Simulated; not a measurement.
**One crystal, many levels of theory: WS2 (layers cut from the bulk crystal)**

Wanted: a ladder of band gaps for WS2 (layers cut from the bulk crystal), from density functionals to G0W0.

Program: an electronic-structure code. Level of theory: density functionals, hybrids and G0W0, plane waves, PAW. Results are calculated unless marked as measured.

**1. The structure**

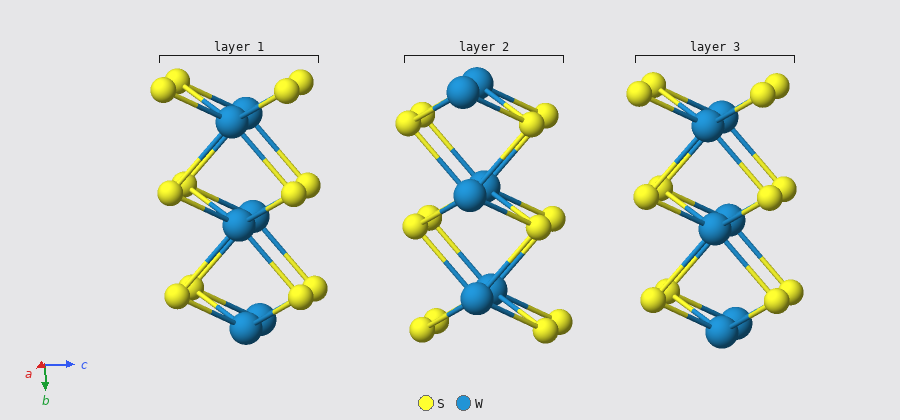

Start, viewed from the side, with the c axis across the page; sulfur yellow, tungsten blue. 2×3×1 cells are drawn.

The cell holds 9 atoms: 6 S and 3 W. Its edges and angles: a = 3.156 Å, b = 3.156 Å, c = 53.800 Å, α = 90.0°, β = 90.0°, γ = 120.0°. It derives from WS2. Regions: layer 1, 3 atoms (2 S and 1 W); layer 2, 3 atoms (2 S and 1 W); layer 3, 3 atoms (2 S and 1 W). Vacuum lies along c.

The structure was relaxed with PBE-D3(BJ). The runs that relaxed it are not among those shown. Spin-orbit coupling is left out unless a step names it. The Coulomb interaction is cut off across the vacuum.

The logs state that the PAW files were generated under PBE.

**2. PBE on the 9×9×1 mesh**

Levels along a band path and on the mesh show where this functional puts the band edges.

This step: DFT, PBE, plane waves, PAW; PAW set soft_1.

input.yaml reads:

```yaml
crystal:
  lattice:
    - [3.1561069924, 0.0, 0.0]
    - [-1.5780534962, 2.7332688324, 0.0]
    - [0.0, 0.0, 53.8]
  atoms:
    - { symbol: S, position: [0.6666666667, 0.3333333333, 0.3577893293] }
    - { symbol: W, position: [0.3333333333, 0.6666666667, 0.3870972833] }
    - { symbol: S, position: [0.6666666667, 0.3333333333, 0.4163693837] }
    - { symbol: S, position: [0.3333333333, 0.6666666667, 0.4707397701] }
    - { symbol: W, position: [0.6666666667, 0.3333333333, 0.5] }
    - { symbol: S, position: [0.3333333333, 0.6666666667, 0.5292602299] }
    - { symbol: S, position: [0.6666666667, 0.3333333333, 0.5836306163] }
    - { symbol: W, position: [0.3333333333, 0.6666666667, 0.6129027167] }
    - { symbol: S, position: [0.6666666667, 0.3333333333, 0.6422106707] }
  periodic: [true, true, false]
kpoints:
  mp_grid: { grid: [9, 9, 1] }
  band_path:
    path:
      - [0, 0, 0]
      - [0.5, 0, 0]
      - [0.3333333333333, 0.3333333333333, 0]
      - [0, 0, 0]
    npoints: 10
hamiltonian:
  xc: pbe
  pseudopotentials: { kind: paw, paw: { folder: soft_1 } }
scf:
  occupations: { method: fermi_dirac, width: 0.02 }
  n_extra_bands: 7
output:
  eigenvalues: true
  write_density: true
  write_potential: true
  elf: true
  volumetric_format: npy
```

Run with:

```bash
$ dft run input.yaml --threads 2 --pin off --max-ram 73728MiB --backend cuda --events-out ev --progress --plain --runs-dir out --devices 1 --max-vram 13GiB
```

Numbers of over 12 decimals in the logs are rounded to 6 here.

The log of the run:

```text
scf.n_extra_bands = 7 over 39 filled bands (N_el = 78.0): the run solves 46 bands
GPUs: using 1 of 1 available (devices: 1).
Engine: dft, x86_64-unknown-linux-gnu
Pseudopotentials: kind: paw
Pseudopotential: S, paw, valence charge 6, recommended cutoff 420 eV (normal), soft_1/S.paw
Pseudopotential: W, paw, valence charge 14, recommended cutoff 420 eV (normal), soft_1/W.paw
Functional definition: PBE
  parameter kappa = 0.804
  parameter beta = 0.066725
  exchange = pbe_x(kappa = kappa, mu = beta*pi^2/3)
  correlation = pbe_c(beta = beta)
device memory: the entry about to start is reckoned to put 4.3 GiB on a device that reports 49.9 GiB free (of which the cap on the GPU budget leaves the run 13.0 GiB)
GPU FFT provider: cuFFT
GPU libraries: cuBLAS 13.8.2, cuFFT 12.4.0, cuSOLVER 12.3.4
Crystal: 9 atoms, lattice volume = 464.105 Å³
Basis set: ecut = 420 eV, 8963 PW (Γ)
Bands: 46, of which v1, the nominal top of the filled ones, is band 39 counted from 1 (38 counted from 0)
Symmetry: 12 space group operations
Space group: P-6m2 (ITA 187), of the structure as read, at distance tolerance 7.7e-5 Å
k-points: 12 of 81 (time reversal used)
Non-local potential: S, projectors of the file, l = 0: 2, l = 1: 2, l = 2: 1
Non-local potential: W, projectors of the file, l = 0: 3, l = 1: 2, l = 2: 2, l = 3: 1
PAW form: soft (Blöchl's): semilocal exchange-correlation on the pseudo side does not see the compensation charge
PAW one-centre angular grid: S, 110 points (default); XC on 64 Gauss nodes
PAW one-centre angular grid: W, 590 points (default); XC on 64 Gauss nodes
Initial density: superposition of atomic densities (neutral atoms: chi_scale 0, normalization atom)
Initial wavefunctions: pseudopotential atomic-orbital guess
GPU buffer pool allocated for 207360 grid points (all kernels)
GPU transforms: local potential and band sums: pruned to the plane-wave sphere, on 24×24×360
Functional: x = pbe(κ = 0.804, μ = 0.219515), c = pbe(β = 0.066725)
SCF iter   1: F=—  HF=-36578.633012 eV  |F-HF|=—  |Δ(HF+E_count)|=         —  Δρ=2.75e-2  dr2=3.93e0  ethr=3.10e-3  ⟨swp⟩=12.5  Hψ=3904  notcnv=0
preconditioner: auto → Resta (q_TF=auto, 2.027 Å⁻¹)  ε∞=3.2  [insulator: Δε(μ)=1.225 eV  Ē_g=8.585 eV  σ=0.020 eV  W_gap=1.00  n_scr=34 (ndim 8)  ℏωp=12.7 eV  f_vac=0.647  D(μ)=0.00/eV (n_scr^D=0)  ε∞_Penn≈3.2  vacuum switching on, ρ_ref=5.3e-3 e/Å³]
SCF iter   2: F=—  HF=-36577.604318 eV  |F-HF|=—  |Δ(HF+E_count)|=    1.03e0  Δρ=1.17e-2  dr2=9.68e-1  ethr=3.10e-3  ⟨swp⟩=3.7  Hψ=1422  notcnv=0  defer=17
SCF iter   3: F=—  HF=-36577.472208 eV  |F-HF|=—  |Δ(HF+E_count)|=   1.32e-1  Δρ=6.99e-3  dr2=2.98e-1  ethr=1.24e-3  ⟨swp⟩=4.1  Hψ=1111  notcnv=0  defer=18
SCF iter   4: F=—  HF=-36577.431445 eV  |F-HF|=—  |Δ(HF+E_count)|=   4.08e-2  Δρ=2.00e-3  dr2=1.60e-2  ethr=3.83e-4  ⟨swp⟩=4.0  Hψ=1323  notcnv=0  defer=18
SCF iter   5: F=—  HF=-36577.431832 eV  |F-HF|=—  |Δ(HF+E_count)|=   3.87e-4  Δρ=4.00e-4  dr2=3.41e-3  ethr=2.05e-5  ⟨swp⟩=4.3  Hψ=1452  notcnv=0  defer=18
SCF iter   6: F=—  HF=-36577.432015 eV  |F-HF|=—  |Δ(HF+E_count)|=   1.83e-4  Δρ=2.60e-4  dr2=2.03e-3  ethr=4.37e-6  ⟨swp⟩=4.0  Hψ=1201  notcnv=0  defer=18
SCF iter   7: F=—  HF=-36577.431885 eV  |F-HF|=—  |Δ(HF+E_count)|=   1.30e-4  Δρ=1.17e-4  dr2=4.99e-4  ethr=2.60e-6  ⟨swp⟩=2.4  Hψ=716  notcnv=0  defer=18
SCF iter   8: F=—  HF=-36577.431845 eV  |F-HF|=—  |Δ(HF+E_count)|=   3.96e-5  Δρ=6.38e-5  dr2=4.22e-5  ethr=6.39e-7  ⟨swp⟩=3.3  Hψ=1032  notcnv=0  defer=18
SCF iter   9: F=—  HF=-36577.432152 eV  |F-HF|=—  |Δ(HF+E_count)|=   3.06e-4  Δρ=3.75e-5  dr2=1.31e-5  ethr=5.41e-8  ⟨swp⟩=3.2  Hψ=1149  notcnv=0  defer=18
SCF iter  10: F=—  HF=-36577.432149 eV  |F-HF|=—  |Δ(HF+E_count)|=   2.40e-6  Δρ=4.62e-6  dr2=1.55e-7  ethr=1.68e-8  ⟨swp⟩=3.5  Hψ=1236  notcnv=0  defer=18
SCF iter  11: F=-36577.432149 eV  HF=-36577.432149 eV  |F-HF|=2.55e-9  |Δ(HF+E_count)|=   7.43e-8  Δρ=1.25e-6  dr2=1.54e-8  ethr=1.28e-10  ⟨swp⟩=17.6  Hψ=2521  notcnv=0
SCF 1 converged in 11 iterations: F = -36577.432149 eV  dr2 = 1.54e-8
[...]
device memory: the entry about to start is reckoned to put 3.0 GiB on a device that reports 49.8 GiB free (of which the cap on the GPU budget leaves the run 13.0 GiB)
NSCF: frozen V_eff on 31 k-points
WARN: The output density's exchange-correlation potential varies sharply where the density is thin. Do not read a vacuum level from v_tot or v_xc, or from such a field of the output density. On a cell that repeats whose density bears no net charge and no dipole along the vacuum's axis use v_es (v_loc + v_h of the components); under efield.dipole_correction with no amplitude use v_es + v_field, which holds any externa [...]
SCF converged after 11 iterations
Free energy (F): -36577.432149 eV
Harris-Foulkes:  -36577.432149 eV  (|F-HF|=2.55e-9)
Internal energy: -36577.432149 eV  (E = F + TS)
E sigma→0 (E₀):  -36577.432149 eV
Fermi energy:    -4.538931 eV
--- Per-component energies (eV) ---
  E_band       = -1867.857621
  E_kinetic    = 1904.516720
  E_local      = -487716.107140  (includes V_loc(G=0)·N_el)
  E_nonlocal   = 131.592301
  E_hartree    = 242774.665603
  E_xc         = -1338.611160
  E_vxc        = -1193.362854  (∫ρ·V_xc dr)
  E_paw        = -29384.169247  (= ΣΔE_a)
  E_vpaw       = -543.867466  (= ΣTr[D̂ρ^β])
  E_aug_tail   = 0.000463  (compensation charges beyond the density's cutoff)
  E_ewald      = 237050.680311
  E_smearing   = -0.000000  (= −TS)
  E_closure    = 0.000000  (closes the sum)
  Σ components = -36577.432149   (vs F -36577.432149, Δ=0.00e0)
--- Band table (eV; the first three rows and the last of 12) ---
  k-point 0: bands = [... 35 lower, -7.0346, -6.1013, -5.4980, -5.1305, -2.7770, -2.7770, -2.7695, -2.7695, ... 3 higher]
  k-point 1: bands = [... 35 lower, -6.7100, -6.1258, -5.7061, -5.5001, -3.0871, -3.0223, -2.9251, -2.9028, ... 3 higher]
  k-point 2: bands = [... 35 lower, -6.9589, -6.4735, -6.3942, -6.3840, -3.6279, -3.3638, -3.1827, -3.0784, ... 3 higher]
  k-point 11: bands = [... 35 lower, -8.0278, -5.7923, -5.7023, -5.6202, -3.7675, -3.7546, -3.7545, -2.9148, ... 3 higher]
```

Wall time 7 s (1 × NVIDIA H100 80GB HBM3 (shared by 6 runs) with 2 threads of AMD EPYC 7R13 (Zen 3), shared host); peak memory 1.1 GiB; 6.3 s of CPU time.

The column dr2 measures how far the density is from self-consistency, as an energy; F and HF (Harris–Foulkes) agree once it is small.

This step gave:

```yaml
filled_bands: 39
gap: 1.131 eV
valence_top_at: Γ
conduction_bottom_at: k = (0.167, 0.167, 0.000)
least_direct_gap: 1.853 eV
cell_height: 53.8 Å
thickness_between_outer_atoms: 15.30 Å
ionisation_potential_top_face: 5.130 eV
electron_affinity_top_face: 4.000 eV
```

Over mesh and path the gap is 1.131 eV, from k = Γ to k = (0.167, 0.167, 0.000). The least direct gap found is 1.853 eV, at k = (0.333, 0.333, 0.000). On the 9×9×1 mesh alone the same run gives 1.233 eV, so that mesh misses an edge of PBE: 1.233 − 1.131 = +0.102 eV. The program's warnings for this run: xc potential rough in thin density.

**3. PBE+SOC on the 9×9×1 mesh**

This run has two-component orbitals with spin-orbit coupling.

This step: DFT, PBE with spin-orbit coupling, plane waves, PAW; PAW set soft_1.

input.yaml: that of step 2 with these lines changed.

```diff
@@ -20,18 +20,17 @@
     path:
-      - [0, 0, 0]
-      - [0.5, 0, 0]
-      - [0.3333333333333, 0.3333333333333, 0]
-      - [0, 0, 0]
-    npoints: 10
+      - [0.0, 0.0, 0.0]
+      - [0.5, 0.0, 0.0]
+      - [0.3333333333, 0.3333333333, 0.0]
+      - [0.1666666667, 0.1666666667, 0.0]
+    npoints: 1
 hamiltonian:
   xc: pbe
-  pseudopotentials: { kind: paw, paw: { folder: soft_1 } }
+  pseudopotentials: { kind: paw_fr, paw: { folder: soft_1 } }
 scf:
   occupations: { method: fermi_dirac, width: 0.02 }
-  n_extra_bands: 7
+  n_extra_bands: 14
+magnetization:
+  noncollinear: true
+  spin_orbit: true
 output:
   eigenvalues: true
-  write_density: true
-  write_potential: true
-  elf: true
-  volumetric_format: npy
```

The log of the run:

```text
[...]
GPUs: using 1 of 1 available (devices: 1).
[...]
non-collinear run that drives no moment, with spin-orbit: no starting moment large enough to seed its density (crystal.atoms[].spin), no starting occupations that ask for one, no magnetisation constraint and no magnetic field, so the semilocal B_xc is pinned to zero
[...]
GPU FFT provider: cuFFT
GPU libraries: cuBLAS 13.8.2, cuFFT 12.4.0, cuSOLVER 12.3.4
Crystal: 9 atoms, lattice volume = 464.105 Å³
Basis set: ecut = 420 eV, 8963 PW (Γ)
Bands: 92, of which v1, the nominal top of the filled ones, is band 78 counted from 1 (77 counted from 0)
Symmetry: 12 space group operations + 12 with time reversal
[...]
k-points: 12 of 81 (time reversal used)
Projection manifold: j_resolved (fully-relativistic pseudo-atomic orbitals)
[...]
GPU buffer pool allocated for 207360 grid points (all kernels)
[...]
site 4: m = (+0.0000, +0.0000, +0.0000) μB, |m| = 0.0000 μB  (R = 0.99 Å)
  site 5: m = (+0.0000, +0.0000, +0.0000) μB, |m| = 0.0000 μB  (R = 0.99 Å)
  site 6: m = (+0.0000, +0.0000, +0.0000) μB, |m| = 0.0000 μB  (R = 0.99 Å)
  site 7: m = (+0.0000, +0.0000, +0.0000) μB, |m| = 0.0000 μB  (R = 0.99 Å)
  site 8: m = (+0.0000, +0.0000, +0.0000) μB, |m| = 0.0000 μB  (R = 0.99 Å)
Free energy (F): -36651.308127 eV
[...]
Internal energy: -36651.308127 eV  (E = F + TS)
E sigma→0 (E₀):  -36651.308127 eV
Fermi energy:    -4.545713 eV
[...]
--- Band table (eV; the first three rows and the last of 12) ---
  k-point 0: bands = [... 74 lower, -5.4769, -5.4769, -5.1104, -5.1104, -2.8683, -2.8683, -2.8492, -2.8492, ... 10 higher]
  k-point 1: bands = [... 74 lower, -5.6892, -5.6892, -5.4823, -5.4823, -3.1578, -3.1578, -3.1015, -3.1015, ... 10 higher]
  k-point 2: bands = [... 74 lower, -6.3740, -6.3740, -6.3616, -6.3616, -3.6648, -3.6648, -3.4256, -3.4256, ... 10 higher]
  k-point 11: bands = [... 74 lower, -5.9015, -5.4867, -5.4847, -5.4603, -3.8160, -3.8024, -3.7963, -3.7727, ... 10 higher]
[key lines of the parts left out:]
SCF converged after 11 iterations
Magnetization: |M| = 0.0000 μB,  M = (+0.0000, +0.0000, +0.0000) μB
```

Wall time 10 s (1 × NVIDIA H100 80GB HBM3 (shared by 6 runs) with 2 threads); peak memory 1.1 GiB.

This step gave:

| Quantity | Value |
| --- | --- |
| gap | 1.076 eV |
| valence top at | Γ |
| conduction bottom at | k = (0.167, 0.167, 0.000) |
| least direct gap | 1.644 eV |
| cell height | 53.8 Å |
| thickness between outer atoms | 15.30 Å |
| ionisation potential (top face) | 5.110 eV |
| electron affinity (top face) | 4.034 eV |

Over mesh and listed points the gap is 1.076 eV, from k = Γ to k = (0.167, 0.167, 0.000). The least direct gap found is 1.644 eV, at k = (0.333, 0.333, 0.000). On the 9×9×1 mesh alone the same run gives 1.177 eV, so that mesh misses an edge of PBE+SOC: 1.177 − 1.076 = +0.101 eV. PBE+SOC against PBE: 1.076 − 1.131 = −0.055 eV, with the same mesh, set of files (read in its fully relativistic form for the spin-orbit run) and cutoff, and both edges at the same k points. The spin-orbit run sees mesh and listed points alone, so its gap is an upper bound: the coupling can move an edge off these points, the more so as this crystal has no centre of inversion, and the change over the zone, its sign included where it is small, is not known.

**4. HSE06 on the 9×9×1 mesh**

HSE06 mixes in a quarter of exact exchange at short range.

This step: DFT, HSE06, plane waves, PAW; PAW set soft_1.

input.yaml: that of step 3 with these lines changed.

```diff
@@ -26,10 +26,7 @@
 hamiltonian:
-  xc: pbe
-  pseudopotentials: { kind: paw_fr, paw: { folder: soft_1 } }
+  xc: hse06
+  pseudopotentials: { kind: paw, paw: { folder: soft_1 } }
 scf:
-  occupations: { method: fermi_dirac, width: 0.02 }
-  n_extra_bands: 14
-magnetization:
-  noncollinear: true
-  spin_orbit: true
+  occupations: { method: fixed }
+  n_extra_bands: 7
 output:
```

The log of the run:

```text
[...]
GPUs: using 1 of 1 available (devices: 1).
[...]
davidson cushion auto → on  (no smearing: the cushion is to keep the highest requested band from converging to the state above it; pin scf.eigensolver.cushion to override)
[...]
GPU FFT provider: cuFFT
GPU libraries: cuBLAS 13.8.2, cuFFT 12.4.0, cuSOLVER 12.3.4
Crystal: 9 atoms, lattice volume = 464.105 Å³
Basis set: ecut = 420 eV, 8963 PW (Γ)
[...]
k-point 0: bands = [... 35 lower, -7.7274, -6.5711, -5.9321, -5.5135, -2.4666, -2.4666, -2.4565, -2.4565, ... 3 higher]
  k-point 1: bands = [... 35 lower, -7.3687, -6.6131, -6.1689, -5.9222, -2.8339, -2.7625, -2.6462, -2.6421, ... 3 higher]
  k-point 2: bands = [... 35 lower, -7.6578, -7.0077, -6.9250, -6.9084, -3.4266, -3.1431, -2.9529, -2.8380, ... 3 higher]
  k-point 11: bands = [... 35 lower, -8.8586, -6.2012, -6.1053, -6.0164, -3.6758, -3.6625, -3.6624, -2.5930, ... 3 higher]
  the weakly bound empty levels are not read free of the cell's end (exact_exchange)
[key lines of the parts left out:]
Free energy (F): -36583.371613 eV
Fermi energy:    -5.513536 eV
```

Elapsed: 89 s, on 1 × NVIDIA H100 80GB HBM3 (shared by 6 runs) with 2 threads; peak memory 2.4 GiB.

Numbers from this step:

| Property | Result |
| --- | --- |
| gap | 1.672 eV |
| valence top at | Γ |
| conduction bottom at | k = (0.167, 0.167, 0.000) |
| least direct gap | 2.341 eV |
| ionisation potential (top face) | 5.513 eV |
| electron affinity (top face) | 3.841 eV |
| exact-exchange fraction | 0.25 |

Over mesh and listed points the gap is 1.672 eV, from k = Γ to k = (0.167, 0.167, 0.000). The least direct gap found is 2.341 eV, at k = (0.333, 0.333, 0.000). On the 9×9×1 mesh alone the same run gives 1.783 eV, so that mesh misses an edge of HSE06: 1.783 − 1.672 = +0.111 eV. HSE06 against PBE: 1.672 − 1.131 = +0.541 eV, with the same mesh, files and cutoff, and both edges at the same k points.

(Part 1 of 2 ends here.)

[Paths, hosts, dates, memory and timing lines, banners, echoed tables and standing remarks are left out of the program output.]

[Logs are printed without paths, hosts, clocks, repeated set-up lines and the standing remarks that a program may print on its own settings, such as how far it seeks lower states.]

[Runs of the session that timed out or met a known fault of the program may be left out.]

[Cells called generated may have been cut or substituted from an entry of the Crystallography Open Database or the Materials Project.]

[Hosts, paths, dates, database ids (printed as entryN), source tags and the programs' standing remarks are cut or masked in the printed files.]
